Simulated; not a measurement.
LiH: single-point calculation

The run: single-point calculation of LiH (I4/mmm, 2 atoms in the cell). Method and program: DFT r2SCAN, scalar-relativistic, plane waves, PAW, no spin polarisation.

The structure derives from an entry of the Crystallography Open Database. It belongs to a series of runs on one base structure; here: strain +0.050 along x and y, +0.000 along z, atoms carried along.

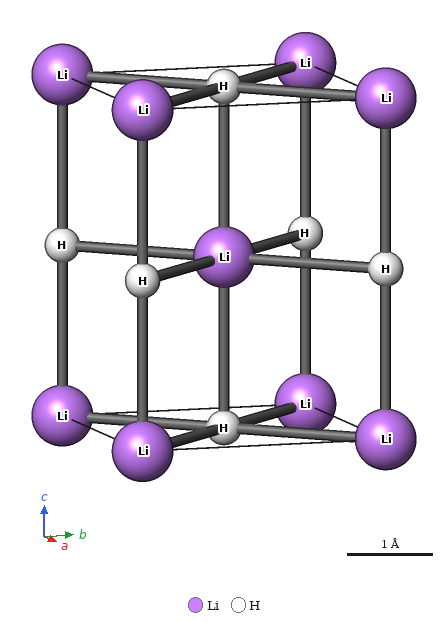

The structure (ball-and-stick view of the cell 2 times as large as that of the calculation, set on its symmetry axes, seen slightly off an axis). An atom can appear more than once, as a periodic image. Near neighbours in the periodic cell (some may lie outside the picture): Li has 6 H at 2.03 to 2.13 Å; H has 6 Li at 2.03 to 2.13 Å.

The input
```yaml
crystal:
  lattice:
    - [0.0, 2.134125, 2.0325]
    - [2.134125, 0.0, 2.0325]
    - [2.134125, 2.134125, 0.0]
  atoms:
    - { symbol: Li, position: [0.0, 0.0, 0.0] }
    - { symbol: H, position: [0.5, 0.5, 0.5] }
basis:
  ecutwfc: 500
kpoints:
  mp_grid: { grid: [10, 10, 10] }
hamiltonian:
  xc: r2scan
scf:
  occupations: { method: gaussian, width: 0.05 }
output:
  forces: true
  stress: true
  eigenvalues: true
  write_density: true
  write_potential: true
  elf: true
  volumetric_format: npy
```

Hardware: 1 thread of Oxide Virtual Turin-like (Zen 5), 32 GiB of memory available, shared host.

Launch command:
```bash
dft run input.yaml --threads 1 --pin off --max-ram 2560MiB --backend cpu --events-out ev --progress --plain --runs-dir out
```

The program's output
```
Engine: dft, x86_64-unknown-linux-gnu
Pseudopotentials: kind: paw
Pseudopotential: Li, paw, valence charge 3, recommended cutoff 500 eV (meta_gga), Li.paw
Pseudopotential: H, paw, valence charge 1, recommended cutoff 500 eV (meta_gga), H.paw
Functional definition: r2SCAN
  parameter k0 = 0.174
  parameter k1 = 0.065
  parameter a1 = 4.9479
  exchange = r2scan_x(k0 = k0, k1 = k1, a1 = a1)
  correlation = r2scan_c
Crystal: 2 atoms, lattice volume = 18.514 Å³
Basis set: ecut = 500 eV, 499 PW (Γ), exchange–correlation on 96×96×96 points (64 copies of the dense FFT grid, shifted against one another)
Bands: 6, of which v1, the nominal top of the filled ones, is band 2 counted from 1 (1 counted from 0)
Symmetry: 16 space group operations
Space group: I4/mmm (ITA 139), of the structure as read, at distance tolerance 2.6e-5 Å
k-points: 102 of 1000
Non-local potential: Li, projectors of the file, l = 0: 3, l = 1: 2, l = 2: 1
Non-local potential: H, projectors of the file, l = 0: 2, l = 1: 1
PAW form: soft (Blöchl's): semilocal exchange-correlation on the pseudo side does not see the compensation charge
PAW one-centre angular grid: Li, 302 points (default); XC on 327 of its mesh's 2665 points in the sphere
PAW one-centre angular grid: H, 302 points (default); XC on 160 Gauss nodes
Initial density: superposition of atomic densities (neutral atoms: chi_scale 0, normalization atom), corrected by the library's trained network
Initial wavefunctions: pseudopotential atomic-orbital guess
Functional: x = r2scan, c = r2scan; τ floored in thin density (d = 2e-4 eV/Å³)
SCF iter   1: F=—  HF=-221.944192 eV  |F-HF|=—  |Δ(HF+E_count)|=         —  Δρ=3.33e-3  dr2=1.62e-3  dr2_τ=1.31e-3  ethr=1.77e-3  ⟨swp⟩=5.2  Hψ=5031  notcnv=0
preconditioner: auto → none  [insulator: Δε(μ)=3.028 eV  Ē_g=14.018 eV  σ=0.050 eV  W_gap=1.00  n_scr=0 (ndim 8)  ℏωp=12.2 eV  f_vac=0.000  D(μ)=0.00/eV (n_scr^D=0)  ε∞_Penn≈1.8]
SCF iter   2: F=—  HF=-221.977679 eV  |F-HF|=—  |Δ(HF+E_count)|=   3.35e-2  Δρ=2.49e-3  dr2=1.23e-3  dr2_τ=9.11e-6  ethr=4.04e-5  ⟨swp⟩=2.0  Hψ=2040  notcnv=0
SCF iter   3: F=—  HF=-221.978118 eV  |F-HF|=—  |Δ(HF+E_count)|=   4.38e-4  Δρ=1.63e-3  dr2=4.77e-4  dr2_τ=7.12e-6  ethr=3.07e-5  ⟨swp⟩=2.0  Hψ=1122  notcnv=0
SCF iter   4: F=—  HF=-221.978117 eV  |F-HF|=—  |Δ(HF+E_count)|=   7.04e-7  Δρ=4.45e-4  dr2=3.09e-5  dr2_τ=6.10e-7  ethr=1.19e-5  ⟨swp⟩=2.0  Hψ=720  notcnv=0
SCF iter   5: F=—  HF=-221.978114 eV  |F-HF|=—  |Δ(HF+E_count)|=   2.71e-6  Δρ=7.16e-5  dr2=1.07e-6  dr2_τ=7.12e-9  ethr=7.73e-7  ⟨swp⟩=2.0  Hψ=714  notcnv=0
SCF iter   6: F=—  HF=-221.978114 eV  |F-HF|=—  |Δ(HF+E_count)|=   2.93e-7  Δρ=2.56e-5  dr2=1.35e-7  dr2_τ=7.37e-10  ethr=2.68e-8  ⟨swp⟩=1.8  Hψ=697  notcnv=0
SCF iter   7: F=-221.978114 eV  HF=-221.978114 eV  |F-HF|=8.61e-10  |Δ(HF+E_count)|=   2.82e-8  Δρ=4.53e-6  dr2=4.21e-9  dr2_τ=2.65e-11  ethr=2.50e-9  ⟨swp⟩=7.0  Hψ=3499  notcnv=0
SCF 1 converged in 7 iterations: F = -221.978114 eV  dr2 = 4.21e-9
  greatest PAW one-centre occupation: 0.999 electrons in one spin orbital (limit 2), on the Li atom at site 0 (counted from 0), in its partial waves of l = 0
```

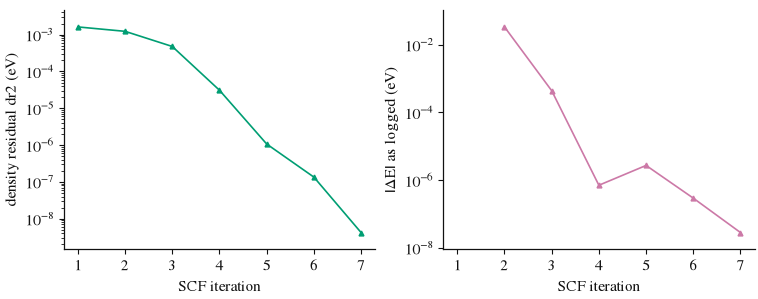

Convergence of the self-consistent field: density residual dr2 and size of the energy change against the SCF iteration. The residual falls at every step.

```
SCF converged after 7 iterations
Free energy (F): -221.978114 eV
Harris-Foulkes:  -221.978114 eV  (|F-HF|=8.61e-10)
Internal energy: -221.978114 eV  (E = F + TS)
E sigma→0 (E₀):  -221.978114 eV
Fermi energy:    1.631832 eV
--- Per-component energies (eV) ---
  E_band       = -96.449249
  E_kinetic    = 35.218756
  E_local      = -130.106273  (includes V_loc(G=0)·N_el)
  E_nonlocal   = -31.899702
  E_hartree    = 36.584869
  E_xc         = -19.679966
  E_vxc        = -27.620102  (∫ρ·V_xc dr)
  E_paw        = -22.325948  (= ΣΔE_a)
  E_vpaw       = -16.605329  (= ΣTr[D̂ρ^β])
  E_aug_tail   = -0.000557  (compensation charges beyond the density's cutoff)
  E_vtau       = 1.394219  (kinetic-family band-sum trace: ∫τ·v_τ [+ j·A + Jᵃ·Aᵃ] dr)
  E_ewald      = -89.769292
  E_smearing   = -0.000000  (= −TS)
  E_closure    = 0.000000  (closes the sum)
  Σ components = -221.978114   (vs F -221.978114, Δ=0.00e0)
--- Forces (eV/Å), atoms counted from 1 ---
  atom   1  Li    -0.00000000     0.00000000     0.00000000
  atom   2  H      0.00000000     0.00000000    -0.00000000
  max |Σ_I F_I| component: 5.92e-31 eV/Å
--- Stress (GPa, compression-positive) ---
       -4.618200       0.000000       0.000000
        0.000000      -4.618200       0.000000
        0.000000       0.000000      -2.567007
  P = ⅓ Tr σ = -3.9345 GPa (-39.345 kbar)
--- Band table (eV; the first three rows and the last of 102) ---
  k-point 0: bands = ["-45.9883", "-5.2302", "15.4264", "17.2604", "17.7179", "17.7179"]
  k-point 1: bands = ["-45.9858", "-5.0537", "14.0826", "16.5582", "17.1608", "17.2567"]
  k-point 2: bands = ["-45.9793", "-4.5391", "11.0828", "15.2650", "16.5307", "16.7615"]
  k-point 101: bands = ["-45.9513", "-0.0034", "3.8930", "10.3111", "10.3111", "13.5427"]
```

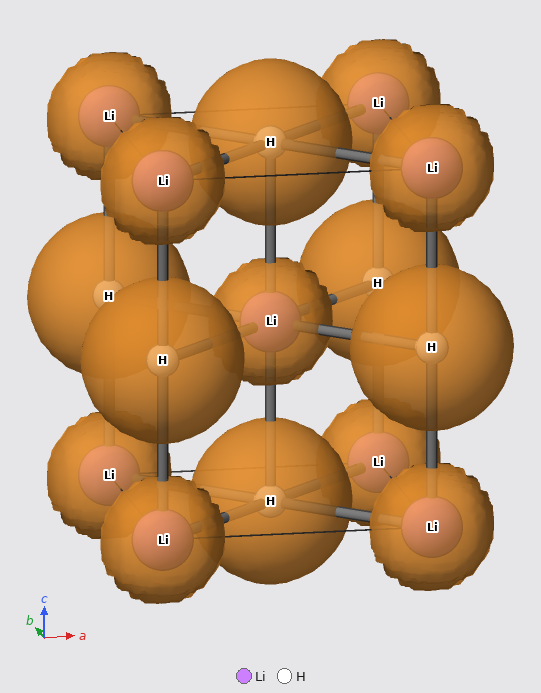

Isosurface of the valence electron density at 0.15 e/Å³ (orange), seen slightly off an axis. Sticks mark near contacts. The outline is the cell set on symmetry axes. At this value the density breaks into separate islands; it holds about 75 % of the electrons treated as valence (semicore included). It is pinched off along the Li–H (2.03 Å) and Li–H (2.13 Å) contacts. On the grid the lowest density along these lines, outside the cores, is 0.1 e/Å³ (Li–H, 2.03 Å) and 0.08 e/Å³ (Li–H, 2.13 Å). The fields are those of the smooth PAW valence density.

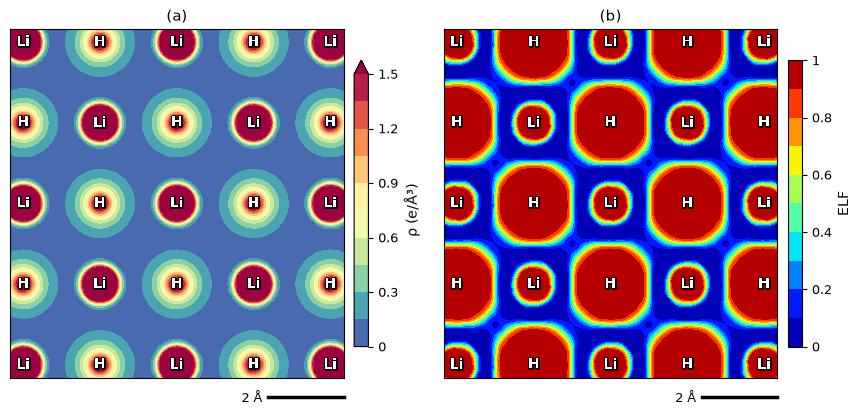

(a) valence charge density (pseudo); (b) electron localisation function on the (11̄0) plane of the conventional cell. Away from the nuclei the density in this plane falls to 0.05 e/Å³ at its lowest. The strong features right at Li lie inside the PAW spheres (semicore, d or f shells) and say nothing about bonding.

Key numbers

| quantity | value |
| --- | --- |
| outcome | converged |
| space group (tolerance 0.01 Å) | I4/mmm (139) |
| electrons treated | 4 |
| free energy | −221.9781 eV |
| Fermi energy | 1.632 eV |
| gap on the k-point mesh | 3.27 eV |
| pressure | −3.93 GPa |
| largest force (length of the vector) | under 0.001 eV/Å |
| wall time | 4 s |
| peak memory | 0.33 GiB |
